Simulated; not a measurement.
# Single-point calculation of Ta$_{26}$SiN$_{27}$ (part 1 of 3)

System: Ta$_{26}$SiN$_{27}$ (defect cell, 54 atoms in the cell).
Method: DFT PBE, scalar-relativistic, plane waves, PAW, spin-polarised.

The structure derives from an entry of the Crystallography Open Database.

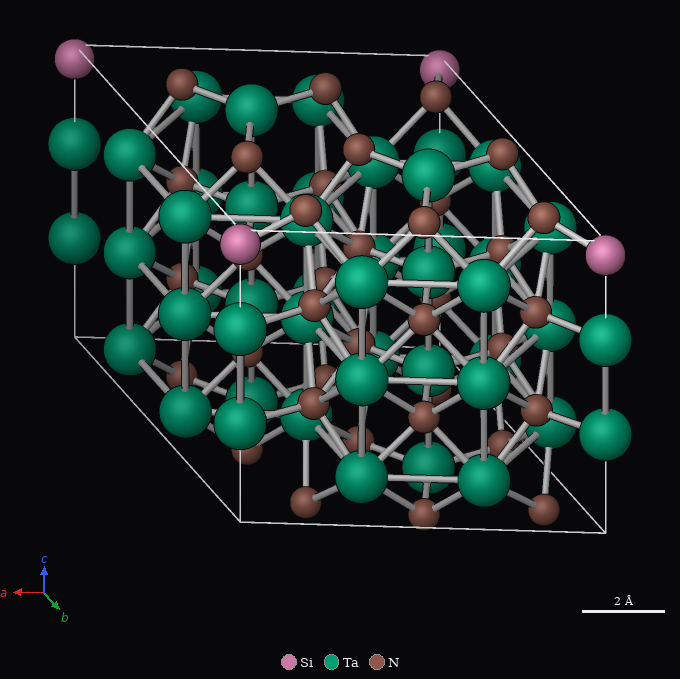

**Figure 1.** The structure as given in the input (ball-and-stick view of the cell of the calculation, seen at an oblique angle). An atom can appear more than once, as a periodic image.

## Input file
```yaml
crystal:
  lattice:
    - [7.7865, 4.495538, 0.0]
    - [-7.7865, 4.495538, 0.0]
    - [0.0, 0.0, 8.724]
  atoms:
    - { symbol: Si, position: [0.0001990107, -0.0001102209, -0.0483648443] }
    - { symbol: Ta, position: [0.0001931735, -0.0001107274, 0.3382218621] }
    - { symbol: Ta, position: [0.0001937638, -0.0001132426, 0.6609220291] }
    - { symbol: Ta, position: [0.3335301961, 0.6665515951, 0.0007816138] }
    - { symbol: Ta, position: [0.3335265419, 0.6665549689, 0.3339029001] }
    - { symbol: Ta, position: [0.3335268907, 0.6665550908, 0.6693350301] }
    - { symbol: Ta, position: [0.6668525767, 0.3332203566, 2.8425e-05] }
    - { symbol: Ta, position: [0.6668575861, 0.33322203, 0.3344535169] }
    - { symbol: Ta, position: [0.6668565661, 0.333225825, 0.6696450866] }
    - { symbol: Ta, position: [0.3327825677, 0.3315398196, 0.1680457221] }
    - { symbol: Ta, position: [0.3336103522, 0.3338126655, 0.5010034784] }
    - { symbol: Ta, position: [0.3332367374, 0.3325423319, 0.8344963342] }
    - { symbol: Ta, position: [0.6685479462, 0.0008228471, 0.168037787] }
    - { symbol: Ta, position: [0.6662666882, -0.0006164369, 0.5010016268] }
    - { symbol: Ta, position: [0.6675329728, 0.0002842565, 0.8344971985] }
    - { symbol: Ta, position: [-0.0007407834, 0.6673022853, 0.1680395993] }
    - { symbol: Ta, position: [0.0006984134, 0.6664693257, 0.5010032811] }
    - { symbol: Ta, position: [-0.0001982328, 0.6668389502, 0.8344978485] }
    - { symbol: Ta, position: [0.3327738722, 1.0008162125, 0.1680422983] }
    - { symbol: Ta, position: [0.3336117803, 0.9993817789, 0.5010016624] }
    - { symbol: Ta, position: [0.3332365017, 1.0002749761, 0.8344984314] }
    - { symbol: Ta, position: [0.6685452479, 0.6673017325, 0.1680409226] }
    - { symbol: Ta, position: [0.6662706372, 0.6664701952, 0.5010045647] }
    - { symbol: Ta, position: [0.6675395333, 0.6668397377, 0.8344967777] }
    - { symbol: Ta, position: [-0.0007451846, 0.3315368165, 0.1680395944] }
    - { symbol: Ta, position: [0.0006968306, 0.3338141177, 0.5010021856] }
    - { symbol: Ta, position: [-0.0002020568, 0.3325536513, 0.8344961659] }
    - { symbol: "N", position: [0.1161352803, 0.8839363018, 0.0022326293] }
    - { symbol: "N", position: [0.1301985636, 0.8698828352, 0.3335671651] }
    - { symbol: "N", position: [0.1316490988, 0.8684328901, 0.6679516914] }
    - { symbol: "N", position: [0.4647764508, 0.53530492, 0.0013273786] }
    - { symbol: "N", position: [0.4642280475, 0.5358547054, 0.3340948473] }
    - { symbol: "N", position: [0.4643715153, 0.5357104162, 0.6681420126] }
    - { symbol: "N", position: [0.7980638285, 0.2020210468, 0.0010947958] }
    - { symbol: "N", position: [0.7975201761, 0.2025608501, 0.3354974107] }
    - { symbol: "N", position: [0.7977863021, 0.2022922031, 0.6671560698] }
    - { symbol: "N", position: [0.4044321728, 0.2020051872, 0.0010940195] }
    - { symbol: "N", position: [0.4055316935, 0.2025567257, 0.3355051622] }
    - { symbol: "N", position: [0.4049868885, 0.202285399, 0.6671580426] }
    - { symbol: "N", position: [0.7682984533, 0.8839425369, 0.0022286508] }
    - { symbol: "N", position: [0.7401809817, 0.8698807908, 0.3335652351] }
    - { symbol: "N", position: [0.7372858016, 0.8684365769, 0.6679560729] }
    - { symbol: "N", position: [0.0710372879, 0.5353118329, 0.0013300646] }
    - { symbol: "N", position: [0.0721284361, 0.5358561676, 0.3340911948] }
    - { symbol: "N", position: [0.0718416979, 0.5357133823, 0.6681376272] }
    - { symbol: "N", position: [0.1161325642, 0.231773534, 0.0022341548] }
    - { symbol: "N", position: [0.1301990147, 0.2599014766, 0.3335675724] }
    - { symbol: "N", position: [0.1316429345, 0.2627965263, 0.6679542367] }
    - { symbol: "N", position: [0.4647709091, -0.070955444, 0.0013300175] }
    - { symbol: "N", position: [0.4642258676, -0.0720469274, 0.3340878693] }
    - { symbol: "N", position: [0.46436847, -0.0717604666, 0.6681416366] }
    - { symbol: "N", position: [0.7980683656, 0.5956356341, 0.0010937948] }
    - { symbol: "N", position: [0.7975230625, 0.5945433945, 0.3355032844] }
    - { symbol: "N", position: [0.7977926457, 0.5950864064, 0.667158419] }
magnetization:
  spin_polarized: true
basis:
  ecutwfc: 420
  fft_grid_basis: typed
kpoints:
  mp_grid: { grid: [3, 3, 2] }
hamiltonian:
  xc: pbe
  pseudopotentials: { kind: paw }
scf:
  occupations: { method: gaussian, width: 0.05 }
  n_extra_bands: 20
output:
  forces: true
  stress: false
  eigenvalues: true
  bader: false
  write_density: false
  volumetric_format: npy
  populations: true
  band_densities:
    - { e_range: [-0.25, 0.25] }
    - { e_range: [-1.2, 0.0] }
    - { e_range: [0.0, 1.2] }
  dos:
    e_range: [-30, 8]
    de: 0.02
    method: { smearing: { sigma: 0.03, scheme: gaussian } }
    projected: { site_lists: { "N": ["N"], Si: [Si], Ta: [Ta] } }
checkpoint:
  read: start.run
  write: ck
  compress: false
  write_wavefunctions: false
  write_every: 100000
```

Run on 8 threads of AMD EPYC (Zen 5), 32 GiB of memory available, shared host.

Command:
```bash
dft run input.yaml --threads 8 --pin off --max-ram 16384MiB --backend cpu --events-out ev --progress --plain --runs-dir out
```

## Log
```
Warning: the atoms were moved onto the symmetric positions of the space group found under crystal.symmetry.tolerance 1.0e-5 (fractional; no operation is sought that the atoms, as they stand in a round, miss by more than twice it, and no atom is moved by as much as it), and the run uses the moved positions. Before a round's move an operation carried an atom to 1.05e-4 Å from where it should land, the largest such distance. Atom 8 (counting from 0) moved farthest, by 5.26e-5 Å; the longest move in fractions of the cell, of whichever atom, is 0.68 of the tolerance, in 1 round. To run the atoms as typed, lower crystal.symmetry.tolerance until the operations that they miss are no longer found, or set crystal.symmetry.detect: false (a key that needs symmetry detection or time reversal refuses this as the deck is read). The positions used, in the order of the run's atom list: position: [0.0001990107, -0.00010879981574075332, -0.0483648443]; position: [0.0001931735, -0.00011171841574076879, 0.3382218621]; position: [0.0001937638, -0.00011142326574072009, 0.6609220291]; position: [0.3335301961, 0.6665567928842593, 0.0007816138]; position: [0.3335265419, 0.6665549657842592, 0.3339029001]; position: [0.3335268907, 0.6665551401842592, 0.6693350301]; position: [0.6668525767, 0.3332179831842592, 2.8425e-5]; position: [0.6668575861, 0.33322048788425923, 0.3344535169]; position: [0.6668565661, 0.33321997788425933, 0.6696450866]; position: [0.33277821995, 0.3315404344842593, 0.16804401019999998]; position: [0.33361106625000003, 0.33381302828425924, 0.5010025704000001]; position: [0.33323661955, 0.33254362358425926, 0.8344973828]; position: [0.66854659705, 0.0008248760842592078, 0.16803935479999998]; position: [0.6662686627000001, -0.0006163026157406978, 0.50100309575]; position: [0.66753625305, 0.0002837208842592034, 0.8344969881]; position: [-0.0007429840000000019, 0.6673018369342593, 0.16803959685]; position: [0.000697622, 0.6664677141342592, 0.50100273335]; position: [-0.00020014479999999282, 0.6668333158842593, 0.8344970072]; position: [0.33277821995, 1.0008211751342593, 0.16804401019999998]; position: [0.33361106625000003, 0.9993814276342593, 0.5010025704000001]; position: [0.33323661955, 1.0002763856342594, 0.8344973828]; position: [0.66854659705, 0.6673051106342592, 0.16803935479999998]; position: [0.6662686627000001, 0.6664683549842593, 0.50100309575]; position: [0.66753625305, 0.6668359218342593, 0.8344969881]; position: [-0.0007429839999999981, 0.33153856873425924, 0.16803959685]; position: [0.000697622, 0.3338132975342593, 0.50100273335]; position: [-0.00020014480000000718, 0.3325499289842593, 0.8344970072]; position: [0.11613392225, 0.8839393608342593, 0.00223339205]; position: [0.13019878915, 0.8698818814842593, 0.33356736875000004]; position: [0.13164601665, 0.8684313439842593, 0.6679529640499999]; position: [0.46477367995, 0.5353073313842592, 0.00132869805]; position: [0.46422695755, 0.5358554450342592, 0.33409135830000003]; position: [0.46436999265, 0.5357113712342593, 0.6681418245999999]; position: [0.79806609705, 0.2020185839842593, 0.0010942953]; position: [0.7975216193000001, 0.20256195388425927, 0.33550034755]; position: [0.7977894739, 0.2022909160342593, 0.6671572444]; position: [0.4044321728, 0.20200778123425928, 0.0010940195]; position: [0.4055316935, 0.20255754158425932, 0.3355051622]; position: [0.4049868885, 0.2022851390842592, 0.6671580426]; position: [0.7682984533, 0.8839409214842593, 0.0022286508]; position: [0.7401809817, 0.8698821856842592, 0.3335652351]; position: [0.7372858016, 0.8684345956342593, 0.6679560729]; position: [0.0710372879, 0.5353103387842593, 0.0013300646]; position: [0.0721284361, 0.5358559128842593, 0.3340911948]; position: [0.0718416979, 0.5357125437842593, 0.6681376272]; position: [0.11613392225, 0.23177795108425922, 0.00223339205]; position: [0.13019878915, 0.2599002973342593, 0.33356736875000004]; position: [0.13164601665, 0.26279806233425923, 0.6679529640499999]; position: [0.46477367995, -0.07095026176574071, 0.00132869805]; position: [0.46422695755, -0.07204509781574077, 0.33409135830000003]; position: [0.46436999265, -0.07175798891574077, 0.6681418245999999]; position: [0.79806609705, 0.5956309027342592, 0.0010942953]; position: [0.7975216193000001, 0.5945430550842592, 0.33550034755]; position: [0.7977894739, 0.5950819475342592, 0.6671572444]; The lattice was moved too: crystal.lattice keeps the space group found at crystal.symmetry.tolerance 1.0e-5 only nearly: the operation that it misses by the most changes a squared length by the fraction 4.97e-8. The run uses the lattice that is a stretch of the typed one, with no rotation, onto the one that keeps every operation to a double's rounding (on a very oblique basis the stretch itself rounds by more); the deck's lattice vector that moved farthest moved by 1.12e-7 Å. To run the lattice as typed, set crystal.symmetry.tolerance under 4.96e-8, the least fraction by which an operation that the lattice misses changes a squared length (the same key also sets how far an atom may lie from its image, so lowering it can lose operations that the atoms keep only within it), or set crystal.symmetry.detect: false, as for the atoms. crystal.lattice made exact, in Å and degrees: [[7.786500111678288, 4.495538, 0.0], [-7.786500055839144, 4.4955379032837675, 0.0], [0.0, 0.0, 8.724]]. Pasted over the deck's crystal.lattice, beside positions in fractional coordinates, it runs the same cell (given as lengths and angles, that cell in the form's own orientation, a rigid turn of the misfit's size from the one run here, for which a checkpoint.post_process_only pass over this run's state can be refused: where this run relaxes nothing, give such a pass this deck's own crystal.lattice, as typed; behind a relaxation, as crystal.lattice, the state's own cell, identity.cell in its checkpoint.json), and a matrix so pasted ends this notice, except on a very skew basis of the lattice, where the rounding of the pasted numbers themselves can read as a misfit: the cell is then moved again, and that move is told again. The lattice as run is in this notice's lattice.as_run_ang field (Run.prep()["deck_notices"] in Python, the deck_notice line of an events file, deck_notices of dft run --dry-run=json, or deck_notices in record.json in the deck's checkpoint.write directory).
Warning: at least one further symmetry operation maps every atom of the structure, as the run holds it, onto an atom to within 2.00e-5 (fractional), and is not used: no operation is sought that the atoms, as the run holds them, miss by more than 2.00e-5, twice crystal.symmetry.tolerance (1.0e-5). The run uses 2 unitary operations. The run imposes no operation that its atoms and lattice do not hold. Figures that only the operations left out would make equal are not made equal, and some can differ by far more than the structure misses those operations by: interpolated phonon frequencies and what the tetrahedron methods give by atom among them (crystal.symmetry.tolerance lists what is known). If the more symmetric structure is meant (of a frozen-density pass: in the run whose state it reads), write the positions to more decimals or symmetrise them. If the atoms are displaced on purpose, the operation is rightly left out
Warning: 2 further operations each map every atom onto an atom to within the bar at which the run's group was sought, crystal.symmetry.tolerance = 1.0e-5 (fractional) or twice it, and were not used: together with those that the run uses (2 unitary) they do not form a group (the best of them misses by 1.79e-5). An atom lies off a symmetric position by an amount comparable with the tolerance. The run imposes no operation that its atoms and lattice do not hold. Figures that only the operations left out would make equal are not made equal, and some can differ by far more than the structure misses those operations by: interpolated phonon frequencies and what the tetrahedron methods give by atom among them (crystal.symmetry.tolerance lists what is known). The run uses more k-points than the symmetric structure would need; if that structure is meant (of a frozen-density pass: in the run whose state it reads), write the positions to more decimals or symmetrise them, or raise the tolerance and check the reported number of operations
Warning: checkpoint.read: spin seed differs: saved 432c6975bf3f…, current fabeab18c3a5…; the loaded state replaces the seed-built initial guess (but the starting_ns of a DFT+U solve that opens without the state's occupation matrices), so the run may converge into the producing seed's basin, or, where the symmetry group that follows from this deck's starting moments and starting_ns does not hold the saved magnetisation, lose that magnetisation at its first build. Where atoms have moved since the state was saved, this difference can also decide whether moments are moved with them. A self-consistent run of this deck without the state starts from its starting moments and, under a DFT+U term, its starting_ns
scf.n_extra_bands = 20 over 239 filled bands (N_el = 477.0): the run solves 259 bands
Engine: dft, x86_64-unknown-linux-gnu
Pseudopotentials: kind: paw
Pseudopotential: Si, paw, valence charge 4, recommended cutoff 420 eV (normal), Si.paw
Pseudopotential: Ta, paw, valence charge 13, recommended cutoff 420 eV (normal), Ta.paw
Pseudopotential: N, paw, valence charge 5, recommended cutoff 420 eV (normal), N.paw
Functional definition: PBE
  parameter kappa = 0.804
  parameter beta = 0.06672455060314922
  exchange = pbe_x(kappa = kappa, mu = beta*pi^2/3)
  correlation = pbe_c(beta = beta)
Crystal: 54 atoms, lattice volume = 610.759 Å³
Basis set: ecut = 420 eV, 11873 PW (Γ), exchange–correlation on 128×128×120 points (8 copies of the dense FFT grid, shifted against one another)
Bands: 259, of which v1, the nominal top of the filled ones, is band 239 counted from 1 (238 counted from 0)
Symmetry: 2 space group operations
Space group: Cm (ITA 8), of the structure as read, at distance tolerance 8.5e-5 Å
```

Run time: the run behind this (54 atoms in its input, 3 SCF iterations) took 2.7 min (wall time) on 8 threads of AMD EPYC 9R45 (Zen 5). The machine was shared, so the time is rough. The program was a development build.
